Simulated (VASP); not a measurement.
# Sb2Pt (Geversite): formation energy of S on the Pt site, part 5 of 6

How easily does S on the Pt site form in Sb2Pt (Geversite)? The host is relaxed first, then a supercell is run with and without the defect. The start is a cell from a database of measured crystal structures.

VASP 6.6.1, plane waves and PAW; the level of theory is named at each step.

So far. Step 6 (Reference Sb): The run ended after 11 ionic steps, 0.011 eV below its first step, once forces and stress met EDIFFG = -0.02. Step 6 (Reference Sb): Energy at zero smearing: -74.53210 eV.

**7. Relaxing the defect**

This step: SCAN; plane waves and PAW (S, Pt, Sb) (VASP 6.6.1).

System of this step: Sb16Pt7S (Geversite). The cell holds 24 atoms: 1 S, 7 Pt and 16 Sb. Its edges and angles: a = 9.107 Å, b = 9.107 Å, c = 9.107 Å, α = 60.0°, β = 60.0°, γ = 60.0°. It derives from Sb2Pt (Geversite). Nearest the centre at fractional (0.500, 0.000, 0.000): S1 at 0.00 Å, Sb14 at 2.67 Å, Sb21 at 2.67 Å, Sb16 at 2.67 Å, Sb23 at 2.67 Å, Sb20 at 2.67 Å, Sb11 at 2.67 Å, Sb18 at 4.18 Å.

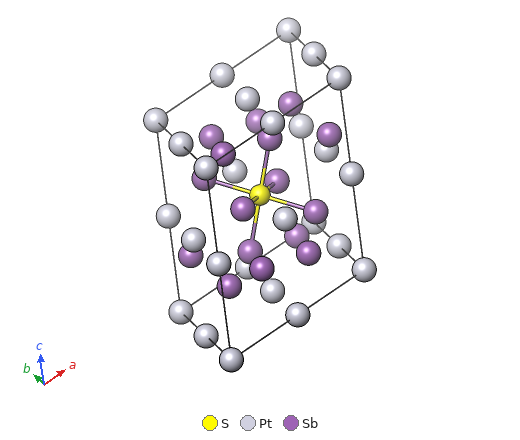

The cell of this step (sulfur yellow, platinum light grey, antimony purple). Some periodic images of atoms are drawn too.

The host is treated as a metal, since its gap is under 0.3 eV or closed. The run keeps 6 symmetry operations, which cuts the number of k-points but bars distortions that break them. The atoms relax at the host's fixed cell.

INCAR

```
SYSTEM = Sb16Pt7S
PREC = Normal
ENCUT = 300
EDIFF = 1E-05
NELM = 120
ISMEAR = 1
SIGMA = 0.2
LREAL = Auto
ALGO = Normal
METAGGA = SCAN
LASPH = .TRUE.
NBANDS = 102
LORBIT = 11
LWAVE = False
LCHARG = .TRUE.
KPAR = 2
NCORE = 2
IBRION = 2
NSW = 50
ISIF = 2
EDIFFG = -0.03
POTIM = 0.4
MAXMIX = 40
ISYM = 2
```

POSCAR

```
Sb16Pt7S
1.0
    0.0000000000      6.4398658394      6.4398658394
    6.4398658394      0.0000000000      6.4398658394
    6.4398658394      6.4398658394      0.0000000000
S Pt Sb
1 7 16
Direct
    0.5000000000      0.0000000000      0.0000000000
    0.0000000000      0.5000000000      0.5000000000
    0.0000000000      0.0000000000      0.5000000000
    0.5000000000      0.5000000000      0.0000000000
    0.0000000000      0.5000000000      0.0000000000
    0.5000000000      0.0000000000      0.5000000000
    0.0000000000      0.0000000000      0.0000000000
    0.5000000000      0.5000000000      0.5000000000
    0.3127288800      0.5618133700      0.8127288800
    0.8127288800      0.0618133700      0.3127288800
    0.5618133700      0.8127288800      0.3127288800
    0.0618133700      0.3127288800      0.8127288800
    0.8127288800      0.3127288800      0.5618133700
    0.3127288800      0.8127288800      0.0618133700
    0.3127288800      0.3127288800      0.3127288800
    0.8127288800      0.8127288800      0.8127288800
    0.1872711200      0.9381866300      0.6872711200
    0.6872711200      0.4381866300      0.1872711200
    0.9381866300      0.6872711200      0.1872711200
    0.4381866300      0.1872711200      0.6872711200
    0.6872711200      0.1872711200      0.9381866300
    0.1872711200      0.6872711200      0.4381866300
    0.1872711200      0.1872711200      0.1872711200
    0.6872711200      0.6872711200      0.6872711200
```

KPOINTS

```
Automatic mesh
0
Gamma
3 3 3
0 0 0
```

PAW data sets: S, Pt and Sb (PBE family, release 64).

Run with:

```
mpirun -np 4 vasp_std
```

Output:

```text
[banner, memory and clock lines left out]
running    4 mpi-ranks, on    1 nodes
 distrk:  each k-point on    2 cores,    2 groups
 distr:  one band on    2 cores,    1 groups

 POSCAR found type information on POSCAR S PtSb
 POSCAR found :  3 types and      24 ions
 [... a notice as in an earlier step ...]

 LDA part: xc-table for (None), standard interpolation
 POSCAR, INCAR and KPOINTS ok, starting setup
 FFT: planning ... GRIDC
 FFT: planning ... GRID_SOFT
 FFT: planning ... GRID
 WAVECAR not read
 entering main loop
       N       E                     dE             d eps       ncg     rms          rms(c)
DAV:   1    -0.300631842000E+03   -0.30063E+03   -0.45009E+04  1232   0.860E+02
DAV:   2    -0.108410159806E+04   -0.78347E+03   -0.74247E+03  1408   0.207E+02
DAV:   3    -0.113828748929E+04   -0.54186E+02   -0.52407E+02  1432   0.564E+01
DAV:   4    -0.113961631228E+04   -0.13288E+01   -0.13145E+01  1440   0.908E+00
DAV:   5    -0.113964860558E+04   -0.32293E-01   -0.32188E-01  1466   0.139E+00    0.242E+01
DAV:   6    -0.110912451883E+04    0.30524E+02   -0.76600E+00  1304   0.112E+01    0.147E+01
DAV:   7    -0.110894533231E+04    0.17919E+00   -0.30983E+00  1296   0.690E+00    0.492E+00
DAV:   8    -0.110898579153E+04   -0.40459E-01   -0.94334E-01  1354   0.361E+00    0.100E+00
DAV:   9    -0.110899820485E+04   -0.12413E-01   -0.14443E-01  1384   0.159E+00    0.104E+00
DAV:  10    -0.110899919895E+04   -0.99410E-03   -0.28800E-02  1354   0.620E-01    0.528E-01
DAV:  11    -0.110900258691E+04   -0.33880E-02   -0.91814E-03  1344   0.332E-01    0.320E-01
DAV:  12    -0.110900200038E+04    0.58653E-03   -0.63186E-03  1360   0.328E-01    0.111E-01
DAV:  13    -0.110900228277E+04   -0.28238E-03   -0.10866E-03  1408   0.133E-01    0.288E-02
DAV:  14    -0.110900225945E+04    0.23314E-04   -0.15689E-04  1392   0.400E-02    0.208E-02
DAV:  15    -0.110900225111E+04    0.83411E-05   -0.47997E-05  1144   0.276E-02
   1 F= -.11090023E+04 E0= -.11090066E+04  d E =-.110900E+04
 curvature:   0.00 expect dE= 0.000E+00 dE for cont linesearch  0.000E+00
 trial: gam= 0.00000 g(F)=  0.346E+00 g(S)=  0.000E+00 ort = 0.000E+00 (trialstep = 0.100E+01)
 search vector abs. value=  0.346E+00
 bond charge predicted
       N       E                     dE             d eps       ncg     rms          rms(c)
DAV:   1    -0.110926999636E+04   -0.26774E+00   -0.37682E+00  1230   0.515E+00    0.113E+00
DAV:   2    -0.110926547252E+04    0.45238E-02   -0.31842E-01  1432   0.155E+00    0.937E-01
DAV:   3    -0.110926742840E+04   -0.19559E-02   -0.29571E-02  1384   0.573E-01    0.735E-01
DAV:   4    -0.110926768190E+04   -0.25350E-03   -0.68772E-03  1368   0.287E-01    0.158E-01
DAV:   5    -0.110926783868E+04   -0.15678E-03   -0.15633E-03  1432   0.124E-01    0.865E-02
DAV:   6    -0.110926783203E+04    0.66446E-05   -0.19907E-04  1400   0.445E-02    0.573E-02
DAV:   7    -0.110926784874E+04   -0.16710E-04   -0.39548E-05  1168   0.196E-02    0.161E-02
DAV:   8    -0.110926785374E+04   -0.50000E-05   -0.48928E-06   720   0.104E-02
   2 F= -.11092679E+04 E0= -.11092715E+04  d E =-.265603E+00
[... from here on, the cycles between the ionic steps are left out ...]
   3 F= -.11093604E+04 E0= -.11093637E+04  d E =-.358124E+00
   4 F= -.11093642E+04 E0= -.11093675E+04  d E =-.361956E+00
   5 F= -.11093642E+04 E0= -.11093676E+04  d E =-.361986E+00
   6 F= -.11093726E+04 E0= -.11093760E+04  d E =-.832976E-02
   7 F= -.11093751E+04 E0= -.11093787E+04  d E =-.108820E-01
   8 F= -.11093752E+04 E0= -.11093787E+04  d E =-.109729E-01
   9 F= -.11093772E+04 E0= -.11093808E+04  d E =-.200500E-02
  10 F= -.11093779E+04 E0= -.11093816E+04  d E =-.269774E-02
  11 F= -.11093780E+04 E0= -.11093816E+04  d E =-.274113E-02
 curvature:  -1.46 expect dE=-0.187E-02 dE for cont linesearch -0.461E-05
 trial: gam= 0.53628 g(F)=  0.128E-02 g(S)=  0.000E+00 ort = 0.798E-04 (trialstep = 0.172E+01)
 search vector abs. value=  0.194E-02
 bond charge predicted
       N       E                     dE             d eps       ncg     rms          rms(c)
DAV:   1    -0.110937912551E+04   -0.11735E-02   -0.63033E-02  1224   0.673E-01    0.719E-02
DAV:   2    -0.110937907912E+04    0.46390E-04   -0.43449E-03  1444   0.179E-01    0.140E-01
DAV:   3    -0.110937909788E+04   -0.18765E-04   -0.24917E-04  1402   0.548E-02    0.428E-02
DAV:   4    -0.110937909387E+04    0.40144E-05   -0.31926E-05  1146   0.209E-02
  12 F= -.11093791E+04 E0= -.11093827E+04  d E =-.114220E-02
 trial-energy change:   -0.001142  1 .order   -0.001175   -0.002276   -0.000074
 step:   1.7812(harm=  1.7812)  dis= 0.00373  next Energy= -1109.379128 (dE=-0.118E-02)
 reached required accuracy - stopping structural energy minimisation
```

Elapsed: 13 min, on 4 MPI ranks of AMD EPYC 7R43, shared host; peak memory 0.88 GiB.

Parts of OUTCAR (step 7):

```text
   k-points           NKPTS =      6   k-points in BZ     NKDIM =      6   number of bands    NBANDS=    102

   NELECT =     156.0000    total number of electrons

 E-fermi :   9.1227

 k-point     1 :       0.0000    0.0000    0.0000
  band No.  band energies     occupation
    ...
     78       8.4884      2.00007
     79       8.9690      1.96317
     80       8.9694      1.96201
     81       9.0123      1.79476
     82       9.0869      1.29763
     83       9.9897     -0.00000
     84      10.0472     -0.00000
     85      11.2385     -0.00000
     86      11.2387     -0.00000
     87      11.2843     -0.00000
    ...

  Total       11.0264763     11.0264763     11.0264763      0.3667964      0.3667964     -0.3667964
  in kB       33.0740117     33.0740117     33.0740117      1.1002090      1.1002090     -1.1002090
  external PRESSURE =      33.0740117 kB  Pullay stress =       0.0000000 kB

 POSITION                                       TOTAL-FORCE (eV/Angst)
 -----------------------------------------------------------------------------------
      0.00000      3.21993      3.21993         0.000000      0.000000     -0.000000
      6.43987      3.21993      3.21993         0.000000      0.000000     -0.000000
      3.21993      3.21993      0.00000         0.000000      0.000000     -0.000000
      3.21993      3.21993      6.43987         0.000000      0.000000     -0.000000
      3.21993      0.00000      3.21993         0.000000      0.000000     -0.000000
      3.21993      6.43987      3.21993         0.000000      0.000000     -0.000000
      0.00000      0.00000      0.00000         0.000000      0.000000     -0.000000
      6.43987      6.43987      6.43987         0.000000      0.000000     -0.000000
      8.84205      7.25762      5.62211        -0.016488      0.016488     -0.016488
      2.41345      7.24635      5.63338        -0.005289      0.005289     -0.005289
      7.31659      5.69849      8.80963        -0.000440     -0.016561      0.003068
      7.24330      5.64163      2.41786         0.008972      0.013349      0.002211
      5.63780      8.85636      7.23810         0.002211     -0.008972     -0.013349
      5.58969      2.34321      7.18125         0.003068      0.000440      0.016561
      4.01816      4.02200      4.02337        -0.013349     -0.002211      0.008972
     10.40118     10.50997     10.53652         0.016561     -0.003068     -0.000440
     10.46628      5.63338      7.24635         0.005289     -0.005289      0.005289
      4.03769      5.62211      7.25762         0.016488     -0.016488      0.016488
      5.63643      7.23810     10.46187        -0.008972     -0.013349     -0.002211
      5.56314      7.18125      4.07011         0.000440      0.016561     -0.003068
      7.29004     10.53652      5.69849        -0.003068     -0.000440     -0.016561
      7.24194      4.02337      5.64163        -0.002211      0.008972      0.013349
      2.47855      2.36976      2.34321        -0.016561      0.003068      0.000440
      8.86157      8.85773      8.85636         0.013349      0.002211     -0.008972
 -----------------------------------------------------------------------------------
    total drift:                               -0.000000     -0.000000      0.000000

  FREE ENERGIE OF THE ION-ELECTRON SYSTEM (eV)
  ---------------------------------------------------
  free  energy   TOTEN  =     -1109.3790938697 eV

  energy  without entropy=    -1109.3899258600  energy(sigma->0) =    -1109.38270453

[... 5 parts as in an earlier step ...]

[... 12 further parts left out ...]
```

CONTCAR:

```
Sb16Pt7S
   1.00000000000000
     0.0000000000000000    6.4398658394000003    6.4398658394000003
     6.4398658394000003    0.0000000000000000    6.4398658394000003
     6.4398658394000003    6.4398658394000003    0.0000000000000000
  S               Pt              Sb
     1     7    16
Direct
     0.5000000000000000    0.0000000000000000    0.0000000000000000
     0.0000000000000000    0.5000000000000000    0.5000000000000000
     0.0000000000000000    0.0000000000000000    0.5000000000000000
     0.5000000000000000    0.5000000000000000    0.0000000000000000
     0.0000000000000000    0.5000000000000000    0.0000000000000000
     0.5000000000000000    0.0000000000000000    0.5000000000000000
     0.0000000000000000    0.0000000000000000    0.0000000000000000
     0.5000000000000000    0.5000000000000000    0.5000000000000000
     0.3134914747454730    0.5595255857635889    0.8134914747454731
     0.8126163107400307    0.0621510777799163    0.3126163107400306
     0.5583594859453699    0.8096234127196584    0.3265170119185832
     0.0633704562655023    0.3120820150198666    0.8126779782644203
     0.8118695604502187    0.3120820150198666    0.5633704562655023
     0.3055000994163963    0.8096234127196584    0.0583594859453699
     0.3126779782644201    0.3120820150198666    0.3118695604502189
     0.8265170119185832    0.8096234127196584    0.8055000994163961
     0.1873836892599695    0.9378489222200839    0.6873836892599693
     0.6865085252545269    0.4404744142364110    0.1865085252545270
     0.9366295437344977    0.6879179849801335    0.1873220217355798
     0.4416405140546302    0.1903765872803415    0.6734829880814168
     0.6944999005836039    0.1903765872803415    0.9416405140546301
     0.1881304395497812    0.6879179849801335    0.4366295437344977
     0.1734829880814168    0.1903765872803415    0.1944999005836038
     0.6873220217355797    0.6879179849801335    0.6881304395497813
```

The run keeps the 6 symmetry operations of its start, so it cannot find a distortion of lower symmetry.

The steps of the relaxation:

```
step  energy less that of the first step (eV)  largest force (eV/Å)
   1                                   0.0000                1.2083
   2                                  -0.2656                0.6374
   3                                  -0.3581                0.1649
   4                                  -0.3620                0.1595
   5                                  -0.3620                0.1562
   6                                  -0.3703                0.1062
   7                                  -0.3729                0.0708
   8                                  -0.3730                0.0611
   9                                  -0.3750                0.0612
  10                                  -0.3757                0.0825
  11                                  -0.3757                0.0819
  12                                  -0.3768                0.0286
```

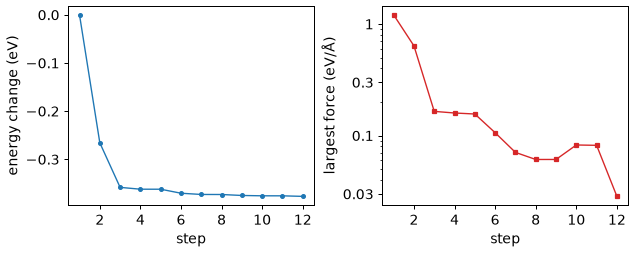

Energy and largest force along the relaxation.

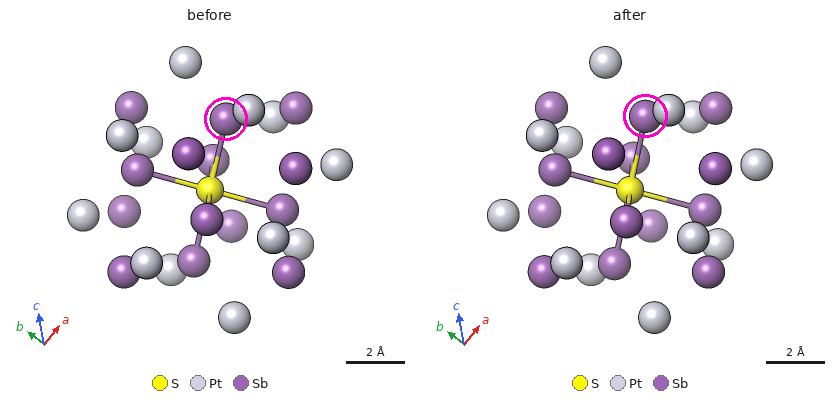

Before and after: the atoms that start within 5 Å of the centre. Sb11, which moves most, is ringed if it is among them.

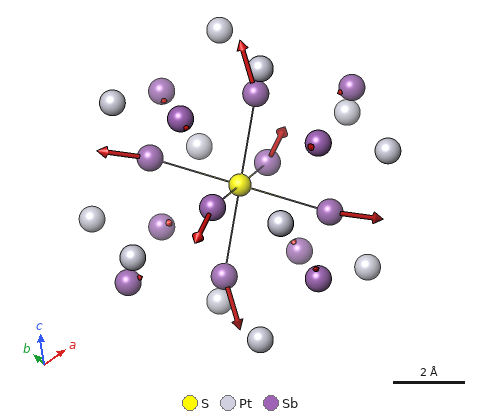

Displacements in the relaxation near the centre, exaggerated; the longest in the cell stands for 0.10 Å.

The atoms that moved most (Å):

| atom | dx | dy | dz | length |
| --- | --- | --- | --- | --- |
| Sb11 | 0.069 | 0.067 | -0.042 | 0.105 |
| Sb20 | -0.069 | -0.067 | 0.042 | 0.105 |
| Sb23 | 0.067 | -0.042 | -0.069 | 0.105 |
| Sb16 | -0.067 | 0.042 | 0.069 | 0.105 |
| Sb21 | 0.042 | 0.069 | 0.067 | 0.105 |
| Sb14 | -0.042 | -0.069 | -0.067 | 0.105 |
| Sb18 | 0.010 | -0.010 | 0.010 | 0.017 |
| Sb9 | -0.010 | 0.010 | -0.010 | 0.017 |

Final coordinates:

```cif
data_structure
_symmetry_space_group_name_H-M 'P 1'
_symmetry_Int_Tables_number 1
_cell_length_a 9.1073
_cell_length_b 9.1073
_cell_length_c 9.1073
_cell_angle_alpha 60.000
_cell_angle_beta 60.000
_cell_angle_gamma 60.000
_cell_volume 534.15
loop_
_atom_site_label
_atom_site_type_symbol
_atom_site_fract_x
_atom_site_fract_y
_atom_site_fract_z
_atom_site_occupancy
S1 S 0.50000 0.00000 0.00000 1
Pt2 Pt 0.00000 0.50000 0.50000 1
Pt3 Pt 0.00000 0.00000 0.50000 1
Pt4 Pt 0.50000 0.50000 0.00000 1
Pt5 Pt 0.00000 0.50000 0.00000 1
Pt6 Pt 0.50000 0.00000 0.50000 1
Pt7 Pt 0.00000 0.00000 0.00000 1
Pt8 Pt 0.50000 0.50000 0.50000 1
Sb9 Sb 0.31349 0.55953 0.81349 1
Sb10 Sb 0.81262 0.06215 0.31262 1
Sb11 Sb 0.55836 0.80962 0.32652 1
Sb12 Sb 0.06337 0.31208 0.81268 1
Sb13 Sb 0.81187 0.31208 0.56337 1
Sb14 Sb 0.30550 0.80962 0.05836 1
Sb15 Sb 0.31268 0.31208 0.31187 1
Sb16 Sb 0.82652 0.80962 0.80550 1
Sb17 Sb 0.18738 0.93785 0.68738 1
Sb18 Sb 0.68651 0.44047 0.18651 1
Sb19 Sb 0.93663 0.68792 0.18732 1
Sb20 Sb 0.44164 0.19038 0.67348 1
Sb21 Sb 0.69450 0.19038 0.94164 1
Sb22 Sb 0.18813 0.68792 0.43663 1
Sb23 Sb 0.17348 0.19038 0.19450 1
Sb24 Sb 0.68732 0.68792 0.68813 1
```

This step gave:

* electronic steps: 64
* electrons: 156
* free energy (TOTEN): -1109.3791 eV
* energy at zero smearing: -1109.3827 eV
* Fermi energy: 9.123 eV

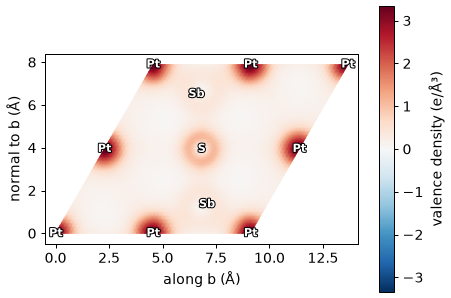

Valence density in the bc plane at fractional x = 0.500, through the centre, with atoms of S and Pt and Sb within 0.45 Å of it. It is the smooth field of the valence electrons, not physical close to the nuclei.

The run ended after 12 ionic steps, 0.377 eV below its first step, once the forces on the free atoms met EDIFFG = -0.03.

The 6 first neighbours (Sb) lie 2.67 Å from the site in the perfect crystal and 2.76 Å on average after the relaxation (+3.5 %).

**8. Formation energies**

This step: point defect, SCAN; plane waves and PAW (VASP 6.6.1).

This step runs nothing: it gathers the runs above.

Numbers from this step:

```
formation energy of the neutral defect : 3.465 eV
host formation enthalpy                : -0.6343 eV/atom
```

Formation energy:

| formation energy (eV) | largest move (Å) |
| --- | --- |
| 3.465 | 0.1046 |

E_f is E(defect cell) less E(perfect cell), corrected for the atoms exchanged with their references.

References, in eV an atom: S -9.584 (S8 molecule), Pt -70.255 (crystal Fm-3m) and Sb -37.266 (crystal R-3m). They were run at the supercell's cutoff and functional, without U, and count both elements from their own phases.

[end of part 5 of 6]

[Lines on the potential files, build, host, timing and source positions are cut from VASP's logs without a mark.]

[Logs are printed without paths, hosts, clocks, repeated set-up lines and the standing remarks that a program may print on its own settings, such as how far it seeks lower states.]

[Hosts, paths, dates, database ids (printed as entryN), source tags and the programs' standing remarks are cut or masked in the printed files.]

[Runs that stopped without an error message from VASP are left out.]

[In band tables of VASP the shares of atoms and orbitals are scaled to a sum of 1 inside the atoms' spheres.]
